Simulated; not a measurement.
# H on a Nb(110) slab cut from the Fm-3m phase: a line through a two-coordinate scan

One line of a two-coordinate grid on H on a Nb(110) slab cut from the Fm-3m phase (4 atoms of substrate and one adsorbate in a 1 × 1 cell): position of H5 along the second surface vector, from above Nb4 is varied, at position of H5 along the first surface vector, from above Nb4 = 0.500.

Program: an electronic-structure code. Level of theory: DFT PBE, scalar-relativistic, plane waves, PAW. These are calculated values, not measurements.

2 further runs of the same task are left out: 2 set aside as unsound or not needed.

## (1) Starting point

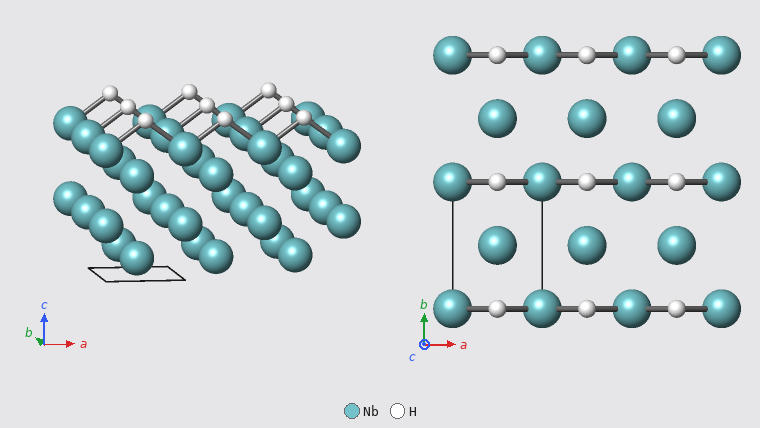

Start, viewed from the side (left, normal up) and from above (right); niobium teal, hydrogen white; 3×2 surface cells, with atoms on the cell's edges repeated; the outline under the slab is one cell, and the vacuum is left out.

Coordinates:

```xyz
5
Lattice="2.9829 0.0000 0.0000 0.0000 4.2185 0.0000 0.0000 0.0000 19.8128" Properties=species:S:1:pos:R:3 pbc="T T T"
Nb    1.4915    2.1092    4.0000
Nb    0.0000    0.0000    5.4915
Nb    1.4915    2.1092    7.0724
Nb    0.0000    0.0000    8.3128
H     1.4915    0.0000    9.4051
```

This is the geometry of the first run shown, built on a cell relaxed beforehand with the same method.

## (2) The scan

Atoms count from 1 in the order of the input.

H is moved over the surface cell; relaxed at each place: the height of the adsorbate's atoms; substrate rigid; the origin of the map has the adsorbate above Nb4.

- position of H5 along the first surface vector, from above Nb4: 6 values from 0.000 to 0.833, periodic
- position of H5 along the second surface vector, from above Nb4: 10 values from 0.0 to 0.9, periodic

Relaxed at each point: the height of the adsorbate's atoms; substrate rigid. Points are written as (first, second).

The two vectors of the plane (Å): (2.983, 0.000, 0.000); (0.000, 4.218, 0.000).

## (3) Point (3/6, 0/10) of the map's two axes

Contents of input.yaml:

```yaml
crystal:
  lattice:
    - [2.9829001615, 0.0, 0.0]
    - [0.0, 4.2184578637, 0.0]
    - [0.0, 0.0, 19.8127690725]
  atoms:
    - { symbol: Nb, position: [0.5, 0.5, 0.2018900026] }
    - { symbol: Nb, position: [0.0, 0.0, 0.2771672178] }
    - { symbol: Nb, position: [0.5, 0.5, 0.3569599732] }
    - { symbol: Nb, position: [0.0, 0.0, 0.4195662425] }
    - { symbol: H, position: [0.5, 0.0, 0.474699096] }
basis:
  ecutwfc: 420
kpoints:
  mp_grid: { grid: [9, 6, 1] }
hamiltonian:
  xc: pbe
scf:
  occupations: { method: gaussian, width: 0.1 }
output:
  forces: true
  eigenvalues: true
relax:
  adjacent_minimum: "off"
  f_tol: 0.025
  max_steps: 16
  constraints: [{ sites: [0, 1, 2, 3] }, { sites: [4], fix: xy }]
efield:
  axis: 3
  dipole_correction: true
  ramp_width: 0.04
```

The run is started by

```sh
$ dft run input.yaml --threads 1 --pin off --max-ram 3072MiB --backend cpu --events-out ev --progress --plain --runs-dir out
```

Output (excerpt; [...] marks lines left out):

```text
Warning: RAYON_NUM_THREADS=1 ignored (pool sized by the plan → 1); use --threads N
[...]
Pseudopotentials: kind: paw
Pseudopotential: Nb, paw, valence charge 13, recommended cutoff 420 eV (normal), Nb.paw
Pseudopotential: H, paw, valence charge 1, recommended cutoff 420 eV (normal), H.paw
Functional definition: PBE
[...]
Crystal: 5 atoms, lattice volume = 249.309 Å³
Basis set: ecut = 420 eV, 4841 PW (Γ), exchange–correlation on 40×60×270 points (8 copies of the dense FFT grid, shifted against one another)
Bands: 32, of which v1, the nominal top of the filled ones, is band 27 counted from 1 (26 counted from 0)
Symmetry: 4 space group operations
Space group: Pmm2 (ITA 25), of the structure as read, at distance tolerance 6.3e-5 Å
k-points: 20 of 54
[...]
SCF iter   1: F=—  HF=-18220.898837 eV  |F-HF|=—  |Δ(HF+E_count)|=         —  Δρ=6.54e-3  dr2=2.37e-1  ethr=1.77e-3  p=-0.061 e·Å  D=-4.41e-2 V/Å  ΔV_dip=0.87 eV  dr2_dipole=5.63e-4  V_vac-E_F(+/−)=4.55/3.68 eV  ⟨swp⟩=8.1  Hψ=3079  notcnv=0
[...]
relax step   1: F+E_penalty+E_count = -18220.88015492 eV  Δ(F+E_penalty+E_count) = +0.000e0 eV  max|allowed force component| = 8.351e-1 eV/Å  Δτ_max = 0.0000 Å  (6 SCF iters, dr2 threshold 1.56e-5 eV, accepted)
[...]
relax step   3: F+E_penalty+E_count = -18220.95088515 eV  Δ(F+E_penalty+E_count) = -1.272e-3 eV  max|allowed force component| = 2.737e-2 eV/Å  Δτ_max = 0.0294 Å  (5 SCF iters, dr2 threshold 7.67e-7 eV, accepted)
[...]
relax step   4: F+E_penalty+E_count = -18220.95096447 eV  Δ(F+E_penalty+E_count) = -7.932e-5 eV  max|allowed force component| = 6.834e-4 eV/Å  Δτ_max = 0.0056 Å  (5 SCF iters, accepted)
SCF converged after 5 iterations
Free energy (F): -18220.950964 eV
[...]
E sigma→0 (E₀):  -18220.930838 eV
Entropy (-TS):   -0.040254 eV (-8.051 meV/atom)
Fermi energy:    2.354400 eV
Dipole field:    D = -0.070421 V/Å  (p = -0.097024 e·Å, saw-weighted, corrected)
Work function:   Φ+ = 4.9797 eV   Φ− = 3.5844 eV
Levels:          The Fermi level and band energies are counted from a zero that moves with the ramp; work functions are not
[...]
--- Forces (eV/Å), atoms counted from 1 ---
  atom   1  Nb     0.00000000     0.00000000     1.38241172
  atom   2  Nb     0.00000000     0.00000000    -1.53850921
  atom   3  Nb     0.00000000     0.00000000    -0.51871392
  atom   4  Nb     0.00000000     0.00000000     0.67408632
  atom   5  H      0.00000000     0.00000000     0.00068341
[...]
--- Band table (eV; the first three rows and the last of 20) ---
[...]
--- Relaxed structure (4 steps of the walk, 4 accepted, 0 SCFs on fresh bases) ---
  F+E_penalty+E_count = -18220.95096447 eV   max|allowed force component| = 6.834e-4 eV/Å
  atoms:
    - { symbol: Nb, position: [0.5, 0.5, 0.2018900026] }
    - { symbol: Nb, position: [0.0, 0.0, 0.2771672178] }
    - { symbol: Nb, position: [0.5, 0.5, 0.3569599732] }
    - { symbol: Nb, position: [0.0, 0.0, 0.41956624249999996] }
    - { symbol: H, position: [0.5, 0.0, 0.4833079037263654] }
```

It took 50 s on 1 thread of Arm Neoverse V1, shared host; peak memory 0.44 GiB.

Step by step:

| step | energy from step 1 (eV/cell) | largest force component (eV/Å) |
| --- | --- | --- |
| 1 | 0.0000 | 0.8351 |
| 2 | -0.0695 | 0.1107 |
| 3 | -0.0707 | 0.0274 |
| 4 | -0.0708 | 0.0007 |

Step 1 is the start.

The cell repeats along c, and a dipole correction in the vacuum removes the field between the copies.

Atoms 1, 2, 3, 4 (counted from 1; the input counts from 0) are held at their places.

From the log: work function 4.98 eV (top face), 3.58 eV (bottom face); dipole along +c -0.097 e·Å per cell.

## (4) Grid point (3/6, 1/10) of the map's two axes

input.yaml, as its differences from that of step 3:

```diff
@@ -10,3 +10,3 @@
     - { symbol: Nb, position: [0.0, 0.0, 0.4195662425] }
-    - { symbol: H, position: [0.5, 0.0, 0.474699096] }
+    - { symbol: H, position: [0.5, 0.1, 0.4712548108] }
 basis:
```

The run is started by

```sh
$ dft run input.yaml --threads 1 --pin off --max-ram 3072MiB --backend cpu --events-out ev --progress --plain --runs-dir out
```

Output (excerpt; [...] marks lines left out):

```text
Warning: RAYON_NUM_THREADS=1 ignored (pool sized by the plan → 1); use --threads N
[...]
[... 4 set-up lines as earlier in the session ...]
[...]
Crystal: 5 atoms, lattice volume = 249.309 Å³
Basis set: ecut = 420 eV, 4841 PW (Γ), exchange–correlation on 40×60×270 points (8 copies of the dense FFT grid, shifted against one another)
Bands: 32, of which v1, the nominal top of the filled ones, is band 27 counted from 1 (26 counted from 0)
Symmetry: 2 space group operations
Space group: Pm (ITA 6), of the structure as read, at distance tolerance 6.3e-5 Å
k-points: 20 of 54 (time reversal used)
[...]
Work function:   Φ+ = 4.8461 eV   Φ− = 3.5812 eV
Levels:          The Fermi level and band energies are counted from a zero that moves with the ramp; work functions are not
[...]
--- Forces (eV/Å), atoms counted from 1 ---
  atom   1  Nb     0.00000000     0.02885577     1.33164956
  atom   2  Nb     0.00000000    -0.03956676    -1.47470038
  atom   3  Nb     0.00000000    -0.42266330    -0.46732804
  atom   4  Nb     0.00000000     0.62976455     0.59665992
  atom   5  H      0.00000000    -0.19643080     0.01374702
[...]
--- Band table (eV; the first three rows and the last of 20) ---
[...]
--- Relaxed structure (3 steps of the walk, 3 accepted, 0 SCFs on fresh bases) ---
  F+E_penalty+E_count = -18220.90408602 eV   max|allowed force component| = 1.375e-2 eV/Å
  atoms:
    - { symbol: Nb, position: [0.5, 0.5, 0.2018900026] }
    - { symbol: Nb, position: [0.0, 0.0, 0.2771672178] }
    - { symbol: Nb, position: [0.5, 0.5, 0.3569599732] }
    - { symbol: Nb, position: [0.0, 0.0, 0.41956624249999996] }
    - { symbol: H, position: [0.5, 0.1, 0.48024452591685196] }
```

It took 38 s on 1 thread of Arm Neoverse V1, shared host; peak memory 0.44 GiB.

Step by step:

```
step  E - E(step 1) (eV/cell)  largest force component (eV/Å)
   1                   0.0000                          0.7585
   2                  -0.0687                          0.0565
   3                  -0.0691                          0.0137
```

Step 1 is the start.

From the log: work function 4.85 eV (top face), 3.58 eV (bottom face); dipole along +c -0.088 e·Å per cell.

## (5) Grid point (3/6, 2/10) of the map's two axes

input.yaml, as its differences from that of step 4:

```diff
@@ -10,3 +10,3 @@
     - { symbol: Nb, position: [0.0, 0.0, 0.4195662425] }
-    - { symbol: H, position: [0.5, 0.1, 0.4712548108] }
+    - { symbol: H, position: [0.5, 0.2, 0.4587067241] }
 basis:
@@ -22,2 +22,6 @@
   eigenvalues: true
+  write_density: true
+  write_potential: true
+  elf: true
+  volumetric_format: npy
 relax:
```

The run is started by

```sh
$ dft run input.yaml --threads 1 --pin off --max-ram 3072MiB --backend cpu --events-out ev --progress --plain --runs-dir out
```

Output (excerpt; [...] marks lines left out):

```text
[...]
relax step   3: F+E_penalty+E_count = -18220.82971248 eV  Δ(F+E_penalty+E_count) = -1.976e-6 eV  max|allowed force component| = 4.798e-3 eV/Å  Δτ_max = 0.0000 Å  (4 SCF iters, accepted)
WARN: The output density's exchange-correlation potential varies sharply where the density is thin. Do not read a vacuum level from v_tot or v_xc, or from such a field of the output density. On a cell that repeats whose density bears no net charge and no dipole along the vacuum's axis use [...]
SCF converged after 4 iterations
Free energy (F): -18220.829712 eV
[...]
E sigma→0 (E₀):  -18220.809678 eV
Entropy (-TS):   -0.040069 eV (-8.014 meV/atom)
Fermi energy:    2.601357 eV
Dipole field:    D = -0.038478 V/Å  (p = -0.053014 e·Å, saw-weighted, corrected)
Work function:   Φ+ = 4.3440 eV   Φ− = 3.5817 eV
Levels:          The Fermi level and band energies are counted from a zero that moves with the ramp; work functions are not
[...]
--- Forces (eV/Å), atoms counted from 1 ---
  atom   1  Nb     0.00000000     0.04111270     1.25105034
  atom   2  Nb     0.00000000    -0.12717801    -1.29022063
  atom   3  Nb     0.00000000    -0.58054869    -0.25529812
  atom   4  Nb     0.00000000     0.70333464     0.28959524
  atom   5  H      0.00000000    -0.03672988     0.00479832
[...]
--- Band table (eV; the first three rows and the last of 20) ---
[...]
--- Relaxed structure (3 steps of the walk, 3 accepted, 0 SCFs on fresh bases) ---
  F+E_penalty+E_count = -18220.82971248 eV   max|allowed force component| = 4.798e-3 eV/Å
  atoms:
    - { symbol: Nb, position: [0.5, 0.5, 0.2018900026] }
    - { symbol: Nb, position: [0.0, 0.0, 0.2771672178] }
    - { symbol: Nb, position: [0.5, 0.5, 0.3569599732] }
    - { symbol: Nb, position: [0.0, 0.0, 0.41956624249999996] }
    - { symbol: H, position: [0.5, 0.2, 0.4686841786158239] }
```

Wall time 52 s (1 thread of Arm Neoverse V1, shared host); peak memory 0.44 GiB.

The relaxation lowered the energy by 0.045 eV over 3 steps; the largest move was 0.20 Å.

Read from this run: work function 4.34 eV (top face), 3.58 eV (bottom face); dipole along +c -0.053 e·Å per cell.

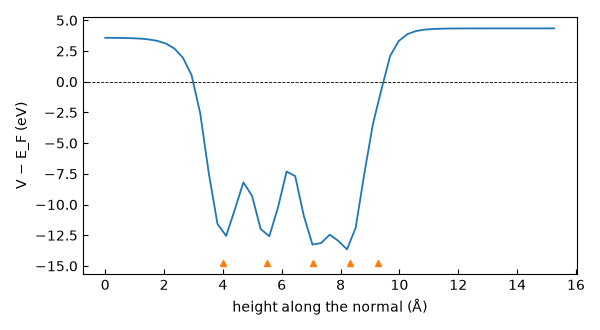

Plane-averaged electrostatic potential energy of an electron across the slab, counted from the Fermi level; triangles mark the atomic planes. The flat parts are the vacuum levels.

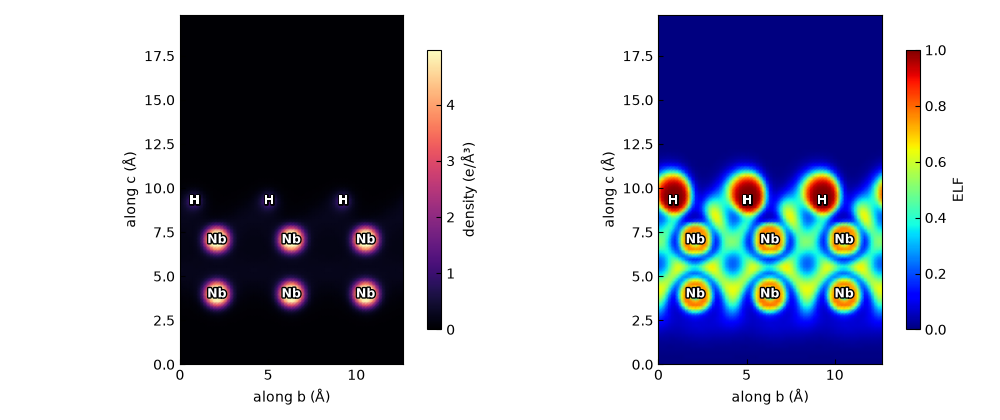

Density (left) and ELF (right) in a lattice plane of the grid's cell (edges 4.22 and 19.81 Å, at 0.500 of the third edge), which holds Nb and H. Only atoms in the plane are labelled. Both are smooth fields of the valence electrons: close to the nuclei they are not physical.

Maxima of ELF outside the ion cores: 1.00 at H; 0.67 between the atoms, 1.8 Å from Nb.

(Part 1 of 2 ends here.)
